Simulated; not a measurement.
**The self-interstitial Si_i (6-fold void) in SiO2 (P3_221) at charge +1**

Wanted: the geometry of Si_i (6-fold void) at charge +1 in SiO2 (P3_221), and the states that it brings. We take a cell of 72 host atoms with 1 Si put in.

Method: plane-wave PAW DFT, PBEsol, HSE06 and PBE0; relaxation and single points of a defect supercell at fixed charge in a uniform background.

## Step 1: The structure

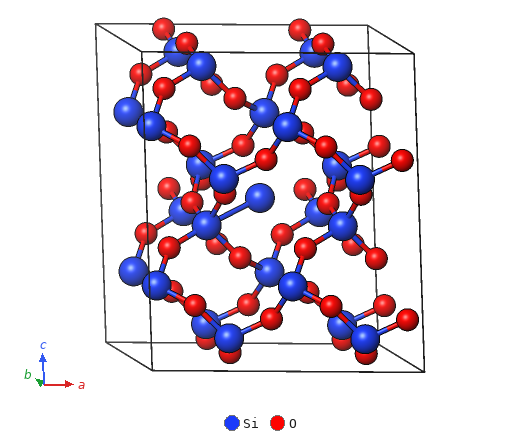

The starting structure, seen slightly off an axis (silicon blue, oxygen red).

The cell holds 73 atoms: 25 Si and 48 O. Cell: a = 9.896 Å, b = 9.896 Å, c = 10.882 Å, α = 90.0°, β = 90.0°, γ = 120.0°. It derives from SiO2 (space group P3_221). Nearest the centre at fractional (0.463, 0.174, 0.405): Si73 at 0.00 Å, O9 at 2.18 Å, Si3 at 2.19 Å, O17 at 2.19 Å, O40 at 2.19 Å, O23 at 2.19 Å, O7 at 2.37 Å, O43 at 2.63 Å. The cell carries charge +1.

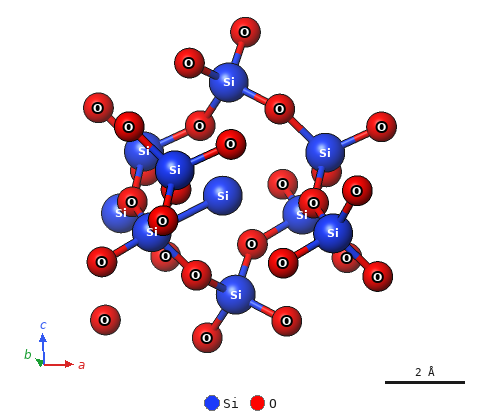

The atoms within 5 Å of the centre. Bonds to atoms that aren't drawn are left out.

Structure file:

```xyz
73
Lattice="9.8965 0.0000 0.0000 -4.9482 8.5706 0.0000 0.0000 0.0000 10.8825" Properties=species:S:1:pos:R:3 pbc="T T T"
Si   -1.1635    2.0152    1.8137
Si    1.3106    2.2701    0.0000
Si    2.3270    0.0000    3.6275
O    -1.0939    3.1405    2.9817
O     0.7926    3.6624    4.7954
O     0.3013    1.7677    1.1679
O     1.3802    1.1448    4.2733
O     2.7754    2.5176    0.6458
O     3.2668    0.6229    2.4595
Si   -1.1635    2.0152    7.2550
Si    1.3106    2.2701    5.4412
Si    2.3270    0.0000    9.0687
O    -1.0939    3.1405    8.4229
O     0.7926    3.6624   10.2367
O     0.3013    1.7677    6.6092
O     1.3802    1.1448    9.7145
O     2.7754    2.5176    6.0870
O     3.2668    0.6229    7.9008
Si   -3.6376    6.3005    1.8137
Si   -1.1635    6.5554    0.0000
Si   -0.1471    4.2853    3.6275
O    -3.5680    7.4258    2.9817
O    -1.6815    7.9477    4.7954
O    -2.1728    6.0530    1.1679
O    -1.0939    5.4301    4.2733
O     0.3013    6.8029    0.6458
O     0.7926    4.9082    2.4595
Si   -3.6376    6.3005    7.2550
Si   -1.1635    6.5554    5.4412
Si   -0.1471    4.2853    9.0687
O    -3.5680    7.4258    8.4229
O    -1.6815    7.9477   10.2367
O    -2.1728    6.0530    6.6092
O    -1.0939    5.4301    9.7145
O     0.3013    6.8029    6.0870
O     0.7926    4.9082    7.9008
Si    3.7848    2.0152    1.8137
Si    6.2589    2.2701    0.0000
Si    7.2752    0.0000    3.6275
O     3.8543    3.1405    2.9817
O     5.7409    3.6624    4.7954
O     5.2495    1.7677    1.1679
O     6.3284    1.1448    4.2733
O     7.7236    2.5176    0.6458
O     8.2150    0.6229    2.4595
Si    3.7848    2.0152    7.2550
Si    6.2589    2.2701    5.4412
Si    7.2752    0.0000    9.0687
O     3.8543    3.1405    8.4229
O     5.7409    3.6624   10.2367
O     5.2495    1.7677    6.6092
O     6.3284    1.1448    9.7145
O     7.7236    2.5176    6.0870
O     8.2150    0.6229    7.9008
Si    1.3106    6.3005    1.8137
Si    3.7848    6.5554    0.0000
Si    4.8011    4.2853    3.6275
O     1.3802    7.4258    2.9817
O     3.2668    7.9477    4.7954
O     2.7754    6.0530    1.1679
O     3.8543    5.4301    4.2733
O     5.2495    6.8029    0.6458
O     5.7409    4.9082    2.4595
Si    1.3106    6.3005    7.2550
Si    3.7848    6.5554    5.4412
Si    4.8011    4.2853    9.0687
O     1.3802    7.4258    8.4229
O     3.2668    7.9477   10.2367
O     2.7754    6.0530    6.6092
O     3.8543    5.4301    9.7145
O     5.2495    6.8029    6.0870
O     5.7409    4.9082    7.9008
Si    3.7237    1.4855    4.4089
```

The host's dielectric constants go in as inputs: (2.49, 2.49, 2.52) for the electrons alone, (4.63, 4.63, 4.85) with the ions, from a response run on this crystal (DFPT, PBEsol) at that run's own cell.

The cell's shortest repeat is 9.9 Å.

The total moment is held at 1 μB.

## Step 2: Geometry, PBEsol

Each atom starts 0.05 Å or so off its site in a random direction. Forces are taken at one point at (¼, ¼, ¼). The cell holds 1 electron fewer than the neutral one, with a uniform background that keeps it neutral on the whole. The electron count is odd, so at least one spin is unpaired; this run locks the moment at 1 μB.

Contents of qp1_M1.relax/input.yaml:

```yaml
crystal:
  lattice:
    - [4.94823701, 0.0, 0.0]
    - [-2.4741185, 4.28529895, 0.0]
    - [0.0, 0.0, 5.44124108]
  atoms:
    - { symbol: Si, position: [0.0, 0.470263, 0.333333] }
    - { symbol: Si, position: [0.529737, 0.529737, 0.0] }
    - { symbol: Si, position: [0.470263, 0.0, 0.666667] }
    - { symbol: O, position: [0.145358, 0.732865, 0.547981] }
    - { symbol: O, position: [0.587508, 0.854642, 0.881314] }
    - { symbol: O, position: [0.267135, 0.412492, 0.214648] }
    - { symbol: O, position: [0.412492, 0.267135, 0.785352] }
    - { symbol: O, position: [0.854642, 0.587508, 0.118686] }
    - { symbol: O, position: [0.732865, 0.145358, 0.452019] }
  supercell: [2, 2, 2]
  defects:
    - { interstitial: { symbol: Si, position: [0.462931, 0.173328, 0.405135] } }
total_charge: 1
basis:
  ecutwfc: 420
  xc_grid: 2
hamiltonian:
  xc: pbesol
  pseudopotentials: { kind: paw, paw: { folder: soft_1 }, xc_functional: pbe }
kpoints:
  mp_grid: { grid: [1, 1, 1], shift: [0.25, 0.25, 0.25] }
magnetization:
  spin_polarized: true
  initial_magnetization: 1
  spin_locking: { lock_magnetization: hard }
scf:
  occupations: { method: fixed }
  max_iter: 100
output:
  forces: true
  charged_corrections:
    epsilon: [2.49, 2.49, 2.52]
    static_epsilon: [4.63, 4.63, 4.85]
    defect_position: [0.463281, 0.173531, 0.405135]
relax:
  f_tol: 0.02
  max_steps: 60
  random_displacement: { amplitude: 0.05, seed: 8656 }
checkpoint:
  write: "../qp1_M1.relax.run"
  compress: false
  write_wavefunctions: true
  write_every: 100000
```

Run with:

```bash
$ dft run input.yaml --threads 8 --pin off --max-ram 18841MiB --backend cpu --events-out ev --progress --plain --runs-dir out
```

Numbers of over 12 decimals in the logs are rounded to 6 here.

The program printed:

```text
[... repeated set-up lines and file paths are left out, and long positions are rounded to six places ...]
Engine: dft, aarch64-unknown-linux-gnu
Pseudopotentials: kind: paw
Pseudopotential: Si, paw, valence charge 4, recommended cutoff 420 eV (normal), soft_1/Si.paw
Pseudopotential: O, paw, valence charge 6, recommended cutoff 420 eV (normal), soft_1/O.paw
Functional definition: PBEsol
  exchange = pbesol_x
  correlation = pbesol_c
Crystal: 73 atoms, lattice volume = 923.038 Å³
Basis set: ecut = 420 eV, 18049 PW (Γ), exchange–correlation on 144×144×150 points (8 copies of the dense FFT grid, shifted against one another)
Bands: 267, of which v1, the nominal top of the filled ones, is band 194 counted from 1 (193 counted from 0)
Symmetry: 1 space group operations
k-points: 1
Non-local potential: Si, projectors of the file, l = 0: 2, l = 1: 2, l = 2: 1
Non-local potential: O, projectors of the file, l = 0: 2, l = 1: 2, l = 2: 1
PAW form: soft (Blöchl's): semilocal exchange-correlation on the pseudo side does not see the compensation charge
PAW frozen core: Si, regenerated for the run's functional, and the local potential with it (the file was generated under x = pbe(κ = 0.804, μ = 0.219515), c = pbe(β = 0.066725))
PAW frozen core: O, regenerated for the run's functional, and the local potential with it (the file was generated under x = pbe(κ = 0.804, μ = 0.219515), c = pbe(β = 0.066725))
PAW one-centre angular grid: Si, 110 points (default); XC on 64 Gauss nodes
PAW one-centre angular grid: O, 110 points (default); XC on 64 Gauss nodes
Initial density: superposition of atomic densities (chi_scale 0.1, normalization cell, long waves kept (reshape's long-wave potential 0.33 eV rms))
Starting moments: Σ|m| = 1 μB on 73 of 73 sites
Initial wavefunctions: pseudopotential atomic-orbital guess
Functional: x = pbesol(κ = 0.804, μ = 0.123457), c = pbesol(β = 0.046)
SCF iter   1: F=—  HF=-42573.590675 eV  |F-HF|=—  |Δ(HF+E_count)|=         —  Δρ=6.35e-2 (↑6.32e-2 ↓6.35e-2)  dr2=1.34e2  dr2_m=1.50e-1  M=1.000 μB ∫|m|=1.037 μB  β_m=0.30  ethr=3.10e-3  ⟨swp⟩=5.0  Hψ=1748  notcnv=0  defer=142
preconditioner: auto → Resta (q_TF=auto, 2.360 Å⁻¹)  ε∞=3.2  [insulator: Δε(μ)=1.404 eV  Ē_g=14.075 eV  n_scr=212 (ndim 8)  ℏωp=20.8 eV  f_vac=0.005  ε∞_Penn≈3.2]
spin=Collinear: Resta preconditioning applied to the charge; magnetization (m = ρ↑ − ρ↓) channel mixes plain (no charge-response kernel on spin).
SCF iter   2: F=—  HF=-42543.124169 eV  |F-HF|=—  |Δ(HF+E_count)|=    3.05e1  Δρ=2.97e-2 (↑2.97e-2 ↓2.97e-2)  dr2=3.11e1  dr2_m=7.87e-2  M=1.000 μB ∫|m|=1.034 μB  β_m=0.42  ethr=3.10e-3  ⟨swp⟩=3.0  Hψ=949  notcnv=0  defer=143
SCF iter   3: F=—  HF=-42535.804453 eV  |F-HF|=—  |Δ(HF+E_count)|=    7.32e0  Δρ=1.26e-2 (↑1.26e-2 ↓1.24e-2)  dr2=3.06e0  dr2_m=1.46e-2  M=1.000 μB ∫|m|=1.058 μB  β_m=0.68  ethr=3.10e-3  ⟨swp⟩=3.0  Hψ=847  notcnv=0  defer=143
SCF iter   4: F=—  HF=-42535.588930 eV  |F-HF|=—  |Δ(HF+E_count)|=   2.16e-1  Δρ=1.52e-3 (↑1.52e-3 ↓1.46e-3)  dr2=8.75e-2  dr2_m=1.75e-4  M=1.000 μB ∫|m|=1.063 μB  β_m=0.73  ethr=7.92e-4  ⟨swp⟩=4.0  Hψ=871  notcnv=0  defer=143
SCF iter   5: F=—  HF=-42535.632671 eV  |F-HF|=—  |Δ(HF+E_count)|=   4.37e-2  Δρ=8.26e-4 (↑7.69e-4 ↓8.26e-4)  dr2=2.02e-2  dr2_m=4.33e-5  M=1.000 μB ∫|m|=1.062 μB  β_m=0.74  ethr=2.26e-5  ⟨swp⟩=3.0  Hψ=867  notcnv=0  defer=143
SCF iter   6: F=—  HF=-42535.646375 eV  |F-HF|=—  |Δ(HF+E_count)|=   1.37e-2  Δρ=3.06e-4 (↑3.06e-4 ↓3.01e-4)  dr2=2.66e-3  dr2_m=5.08e-6  M=1.000 μB ∫|m|=1.061 μB  β_m=0.79  ethr=5.22e-6  ⟨swp⟩=3.0  Hψ=793  notcnv=0  defer=143
SCF iter   7: F=—  HF=-42535.648516 eV  |F-HF|=—  |Δ(HF+E_count)|=   2.14e-3  Δρ=8.26e-5 (↑8.17e-5 ↓8.26e-5)  dr2=2.04e-4  dr2_m=2.63e-7  M=1.000 μB ∫|m|=1.060 μB  β_m=0.79  ethr=6.86e-7  ⟨swp⟩=2.0  Hψ=858  notcnv=0  defer=143
SCF iter   8: F=—  HF=-42535.648754 eV  |F-HF|=—  |Δ(HF+E_count)|=   2.38e-4  Δρ=4.35e-5 (↑4.35e-5 ↓4.30e-5)  dr2=5.12e-5  dr2_m=1.07e-7  M=1.000 μB ∫|m|=1.060 μB  β_m=0.74  ethr=5.28e-8  ⟨swp⟩=2.0  Hψ=784  notcnv=0  defer=143
SCF iter   9: F=-42535.648794 eV  HF=-42535.648788 eV  |F-HF|=5.99e-6  |Δ(HF+E_count)|=   3.38e-5  Δρ=9.03e-6 (↑9.03e-6 ↓8.96e-6)  dr2=2.79e-6  dr2_m=8.88e-9  M=1.000 μB ∫|m|=1.060 μB  ethr=2.58e-9  ⟨swp⟩=3.0  Hψ=1900  notcnv=0
SCF 1 converged in 9 iterations: F = -42535.648794 eV  dr2 = 2.79e-6
  greatest PAW one-centre occupation: 0.867 electrons in one spin orbital (limit 2), on the O atom at site 6 (counted from 0), in its partial waves of l = 0
relax step   1: F+E_penalty+E_count = -42535.64879355 eV  Δ(F+E_penalty+E_count) = +0.000e0 eV  max|allowed force component| = 5.011e0 eV/Å  Δτ_max = 0.0000 Å  (9 SCF iters, dr2 threshold 1.00e-5 eV, accepted)
[... the SCF cycles and remarks between the steps are left out from here to the last step ...]
relax step   2: F+E_penalty+E_count = -42538.52908528 eV  Δ(F+E_penalty+E_count) = -2.880e0 eV  max|allowed force component| = 3.108e0 eV/Å  Δτ_max = 0.1198 Å  (6 SCF iters, dr2 threshold 1.00e-4 eV, accepted)
relax step   3: F+E_penalty+E_count = -42540.23481047 eV  Δ(F+E_penalty+E_count) = -1.706e0 eV  max|allowed force component| = 1.406e0 eV/Å  Δτ_max = 0.2000 Å  (7 SCF iters, dr2 threshold 1.00e-4 eV, accepted)
relax step   4: F+E_penalty+E_count = -42540.70392866 eV  Δ(F+E_penalty+E_count) = -4.691e-1 eV  max|allowed force component| = 7.237e-1 eV/Å  Δτ_max = 0.2000 Å  (6 SCF iters, dr2 threshold 1.00e-4 eV, accepted)
relax step   5: F+E_penalty+E_count = -42540.52872532 eV  Δ(F+E_penalty+E_count) = +1.752e-1 eV  max|allowed force component| = 1.603e0 eV/Å  Δτ_max = 0.2000 Å  (7 SCF iters, dr2 threshold 1.00e-4 eV, rejected (line search))
relax step   6: F+E_penalty+E_count = -42540.85624770 eV  Δ(F+E_penalty+E_count) = -1.523e-1 eV  max|allowed force component| = 1.589e-1 eV/Å  Δτ_max = 0.0870 Å  (10 SCF iters, accepted)
relax step   7: F+E_penalty+E_count = -42540.86564605 eV  Δ(F+E_penalty+E_count) = -9.398e-3 eV  max|allowed force component| = 2.054e-1 eV/Å  Δτ_max = 0.1000 Å  (8 SCF iters, dr2 threshold 1.58e-6 eV, accepted)
relax step   8: F+E_penalty+E_count = -42540.88639709 eV  Δ(F+E_penalty+E_count) = -2.075e-2 eV  max|allowed force component| = 1.198e-1 eV/Å  Δτ_max = 0.0352 Å  (7 SCF iters, dr2 threshold 2.64e-6 eV, accepted)
relax step   9: F+E_penalty+E_count = -42540.90199836 eV  Δ(F+E_penalty+E_count) = -1.560e-2 eV  max|allowed force component| = 8.104e-2 eV/Å  Δτ_max = 0.0672 Å  (7 SCF iters, dr2 threshold 4.88e-6 eV, accepted)
relax step  10: F+E_penalty+E_count = -42540.90766720 eV  Δ(F+E_penalty+E_count) = -5.669e-3 eV  max|allowed force component| = 5.598e-2 eV/Å  Δτ_max = 0.0428 Å  (7 SCF iters, dr2 threshold 2.23e-6 eV, accepted)
relax step  11: F+E_penalty+E_count = -42540.90905733 eV  Δ(F+E_penalty+E_count) = -1.390e-3 eV  max|allowed force component| = 2.578e-2 eV/Å  Δτ_max = 0.0309 Å  (7 SCF iters, dr2 threshold 1.43e-6 eV, accepted)
relax step  12: F+E_penalty+E_count = -42540.90951551 eV  Δ(F+E_penalty+E_count) = -4.582e-4 eV  max|allowed force component| = 2.034e-2 eV/Å  Δτ_max = 0.0104 Å  (7 SCF iters, accepted)
relax step  13: F+E_penalty+E_count = -42540.90948633 eV  Δ(F+E_penalty+E_count) = +2.918e-5 eV  max|allowed force component| = 4.466e-2 eV/Å  Δτ_max = 0.0260 Å  (8 SCF iters, rejected (line search))
SCF iter   1: F=—  HF=-42540.911428 eV  |F-HF|=—  |Δ(HF+E_count)|=         —  Δρ=2.53e-4 (↑2.53e-4 ↓2.47e-4)  dr2=1.67e-3  dr2_m=1.37e-5  M=1.000 μB ∫|m|=1.091 μB  β_m=0.30  ethr=4.11e-6  ⟨swp⟩=5.0  Hψ=1061  notcnv=0  defer=143
SCF iter   2: F=—  HF=-42540.911112 eV  |F-HF|=—  |Δ(HF+E_count)|=   3.16e-4  Δρ=1.83e-4 (↑1.83e-4 ↓1.79e-4)  dr2=8.94e-4  dr2_m=7.31e-6  M=1.000 μB ∫|m|=1.091 μB  β_m=0.65  ethr=4.32e-7  ⟨swp⟩=2.5  Hψ=704  notcnv=0  defer=143
SCF iter   3: F=—  HF=-42540.910827 eV  |F-HF|=—  |Δ(HF+E_count)|=   2.85e-4  Δρ=5.55e-5 (↑5.55e-5 ↓5.10e-5)  dr2=6.83e-5  dr2_m=2.24e-7  M=1.000 μB ∫|m|=1.091 μB  β_m=0.57  ethr=2.31e-7  ⟨swp⟩=2.0  Hψ=767  notcnv=0  defer=138
SCF iter   4: F=—  HF=-42540.909822 eV  |F-HF|=—  |Δ(HF+E_count)|=   1.01e-3  Δρ=2.03e-5 (↑2.03e-5 ↓1.97e-5)  dr2=7.17e-6  dr2_m=1.02e-7  M=1.000 μB ∫|m|=1.091 μB  β_m=0.78  ethr=1.76e-8  ⟨swp⟩=2.0  Hψ=674  notcnv=0  defer=135
SCF iter   5: F=—  HF=-42540.909822 eV  |F-HF|=—  |Δ(HF+E_count)|=   3.48e-7  Δρ=6.08e-6 (↑6.08e-6 ↓6.06e-6)  dr2=1.16e-6  dr2_m=3.61e-9  M=1.000 μB ∫|m|=1.091 μB  β_m=0.78  ethr=1.85e-9  ⟨swp⟩=2.0  Hψ=767  notcnv=0  defer=135
SCF iter   6: F=—  HF=-42540.909822 eV  |F-HF|=—  |Δ(HF+E_count)|=   1.65e-7  Δρ=2.18e-6 (↑2.18e-6 ↓2.05e-6)  dr2=1.38e-7  dr2_m=5.26e-10  M=1.000 μB ∫|m|=1.091 μB  β_m=0.80  ethr=2.99e-10  ⟨swp⟩=2.0  Hψ=689  notcnv=0  defer=135
SCF iter   7: F=-42540.909822 eV  HF=-42540.909822 eV  |F-HF|=6.39e-9  |Δ(HF+E_count)|=   2.85e-9  Δρ=1.01e-6 (↑1.01e-6 ↓9.59e-7)  dr2=2.78e-8  dr2_m=1.30e-10  M=1.000 μB ∫|m|=1.091 μB  ethr=2.58e-11  ⟨swp⟩=4.0  Hψ=1561  notcnv=0
SCF 14 converged in 7 iterations: F = -42540.909822 eV  dr2 = 2.78e-8
relax step  14: F+E_penalty+E_count = -42540.90982178 eV  Δ(F+E_penalty+E_count) = -3.063e-4 eV  max|allowed force component| = 8.836e-3 eV/Å  Δτ_max = 0.0126 Å  (7 SCF iters, accepted)
NSCF: frozen V_eff on 1 k-points
the band table was solved once a step of the walk had ended and its energy, with any forces and stress, was formed, with the checks that follow a solve (2875 applications of the Hamiltonian). They found nothing against the state; [...]
SCF converged after 7 iterations
Stability checked in part: among states of this total moment the steps that led to this state did not find it unstable. No probe was made; neither looks for a lower state of another moment (fixed_total_moment; see scf.lower_state_search)
Magnetization: 1.0000 μB (194.0000 up, 193.0000 down)
Absolute magnetization: 1.0953 μB (∫|ρ↑−ρ↓|, with the PAW one-centre terms)
Spin contamination: 0.0051 ħ² per cell (⟨S²⟩ above its minimum at these occupations)
Per-site moments (μB) at R_I (Å): [(8.757590866259628e-6, 0.666790), (2.6335294395173974e-5, 0.665260), (0.00467706, 0.671669), [... 70 left out ...]
Free energy (F): -42540.909822 eV
Harris-Foulkes:  -42540.909822 eV  (|F-HF|=6.39e-9)
Internal energy: -42540.909822 eV  (E = F + TS)
E sigma→0 (E₀):  -42540.909822 eV
Fermi energy:    5.858239 (↑ 5.858239, ↓ 3.724035) eV
--- Per-component energies (eV) ---
  E_band       = -1650.683215
  E_kinetic    = 9320.893535
  E_local      = -23306.478150  (includes V_loc(G=0)·N_el)
  E_nonlocal   = 3079.988906
  E_hartree    = 8504.900005
  E_xc         = -4808.421923
  E_vxc        = -5571.787524  (∫ρ·V_xc dr)
  E_paw        = -20028.828942  (= ΣΔE_a)
  E_vpaw       = -2183.136170  (= ΣTr[D̂ρ^β])
  E_aug_tail   = 0.039970  (compensation charges beyond the density's cutoff)
  E_ewald      = -15305.486061
  E_core_change = 2.482837  (= ΣΔE_core)
  E_smearing   = -0.000000  (= −TS)
  E_closure    = -0.000000  (closes the sum)
  E_deformation_potential = 11.939890  (in the stress; not in F)
  Σ components = -42540.909822   (vs F -42540.909822, Δ=0.00e0)
--- Forces (eV/Å), atoms counted from 1 ---
  atom   1  Si     0.00520527    -0.00000375    -0.00353663
  atom   2  Si     0.00019840     0.00027633     0.00083826
  atom   3  Si     0.00053892     0.00433728     0.00180330
  [... 3 atoms left out ...]
  atom   7  O      0.00592465    -0.00883582    -0.00708303
  [... 1 atom left out ...]
  atom   9  O     -0.00295800    -0.00474446     0.00667688
  [... 7 atoms left out ...]
  atom  17  O      0.00571840    -0.00080187     0.00528835
  [... 5 atoms left out ...]
  atom  23  O     -0.00717586     0.00450298    -0.00265605
  [... 13 atoms left out ...]
  atom  37  Si     0.00080778     0.00602320     0.00100620
  [... 2 atoms left out ...]
  atom  40  O      0.00141834    -0.00317489    -0.00128530
  [... 2 atoms left out ...]
  atom  43  O     -0.00410402    -0.00187838     0.00167228
  [... 7 atoms left out ...]
  atom  51  O      0.00074223    -0.00237049    -0.00196096
  [... 21 atoms left out ...]
  atom  73  Si    -0.00445308     0.00196134    -0.00321423
  max |Σ_I F_I| component: 4.19e-5 eV/Å
--- Charged-cell corrections in eV (Makov–Payne, q = +1.000 e, ε = [4.630, 4.630, 4.850]) ---
  F (periodic)     = -42540.909822  (uncorrected; the corrections below are reported, never added to it)
  E_corr1          = +0.446651  (monopole, q²α_M/2ε̄L, of the cell on which ε is isotropic)
  F Makov-Payne    = -42540.463170  (F + E_corr1; no measured alignment; for a localised charge, not one spread in a band: unchecked)
  no potential alignment in this run, which stands beside a crystal: run the host's input off dft write-host-input, and read the two finished runs by dft place-levels (neither reads a slab, a wire or a sheet, whose cell leaves a vacuum)
--- Band table (eV) ---
  k-point 0 ↑: bands = ["-17.1346", "-16.9145", "-16.5327", "-16.3698", [... 259 left out ...] "14.1336", "14.1840", "14.2081", "14.2481"]
  k-point 0 ↓: bands = ["-17.1047", "-16.8987", "-16.5155", "-16.3622", [... 259 left out ...] "14.1534", "14.2171", "14.2244", "14.2609"]
--- Relaxed structure (14 steps of the walk, 12 accepted, 0 SCFs on fresh bases) ---
  F+E_penalty+E_count = -42540.90982178 eV   max|allowed force component| = 8.836e-3 eV/Å
  atoms:
    - { symbol: Si, position: [-0.004401, 0.231250, 0.160004] }
    - { symbol: Si, position: [0.269680, 0.279009, -0.006062] }
    - { symbol: Si, position: [0.217737, -0.011182, 0.329967] }
    [... 3 atoms left out ...]
    - { symbol: O, position: [0.179107, 0.111474, 0.402597] }
    [... 1 atom left out ...]
    - { symbol: O, position: [0.333414, 0.065141, 0.207404] }
    [... 7 atoms left out ...]
    - { symbol: O, position: [0.431042, 0.270047, 0.546192] }
    [... 5 atoms left out ...]
    - { symbol: O, position: [0.259108, 0.891306, 0.428821] }
    [... 13 atoms left out ...]
    - { symbol: Si, position: [0.483422, 0.224068, 0.157393] }
    [... 2 atoms left out ...]
    - { symbol: O, position: [0.567696, 0.338380, 0.286630] }
    [... 2 atoms left out ...]
    - { symbol: O, position: [0.740156, 0.132545, 0.402998] }
    [... 7 atoms left out ...]
    - { symbol: O, position: [0.665058, 0.230689, 0.625578] }
    [... 21 atoms left out ...]
    - { symbol: Si, position: [0.499827, 0.182680, 0.416434] }
```

Wall time 2.7 min (8 threads of Arm Neoverse V2, shared host); peak memory 2.7 GiB; 21 min of CPU time.

[end of part 1 of 3]

[Logs are printed without paths, hosts, clocks, repeated set-up lines and the standing remarks that a program may print on its own settings, such as how far it seeks lower states.]

[Hosts, paths, dates, database ids (printed as entryN), source tags and the programs' standing remarks are cut or masked in the printed files.]

[A defect's name tells the site on which it was built; relaxed atoms can leave that site.]

[For some hosts the program warned that the k-mesh of the response run may be too coarse for force constants and the static dielectric constant; such warnings are not shown here.]
